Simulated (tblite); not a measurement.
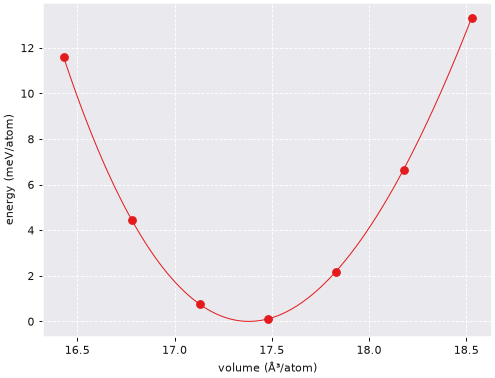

The plot gives the computed energy against volume.

Computed with tblite 0.8.0: tight-binding or semiempirical theory, no spin polarisation; energies at scaled volumes of the given cell, shape and fractions fixed, counted from the fit's minimum, third-order Birch-Murnaghan fit. Level: GFN1-xTB.

**For which of these solids was it computed?**
A. TiB, Pnma (No. 62)
B. CaWO₄, I4_1/a (No. 88)
C. CsBrF₆, R-3 (No. 148)
D. Te₂Mo, P6_3/mmc (No. 194)

C, CsBrF₆: energy from 0.11 meV/atom to 13.30 meV/atom, V0 17.38 Å³/atom, B0 63.9 GPa. The others give: Te₂Mo, energy from 0.03 meV/atom to 59.56 meV/atom, V0 24.03 Å³/atom, B0 97.8 GPa; TiB, energy from 0.07 meV/atom to 27.23 meV/atom, V0 10.64 Å³/atom, B0 226 GPa; CaWO₄, energy from 0.43 meV/atom to 39.71 meV/atom, V0 12.64 Å³/atom, B0 134 GPa.

For CaWO₄, limits of the calculation: gamma point supercell; settings unsound, not the property of this crystal; shape and atomic fractions are frozen while scaling, which makes layered, chain and framework solids too stiff.

For CsBrF₆, limits of the calculation: gamma point supercell; shape and atomic fractions are frozen while scaling, which makes layered, chain and framework solids too stiff.

For Te₂Mo, limits of the calculation: gamma point supercell; shape and atomic fractions are frozen while scaling, which makes layered, chain and framework solids too stiff.

For TiB, limits of the calculation: gamma point supercell; shape and atomic fractions are frozen while scaling, which makes layered, chain and framework solids too stiff.

Cost: 25 timed runs behind this needed 2.3 s to 2.2 min of wall time each (median 11 s), on one thread of various AMD EPYC and Arm Neoverse processors. The hosts were shared with other jobs, which can slow a run.
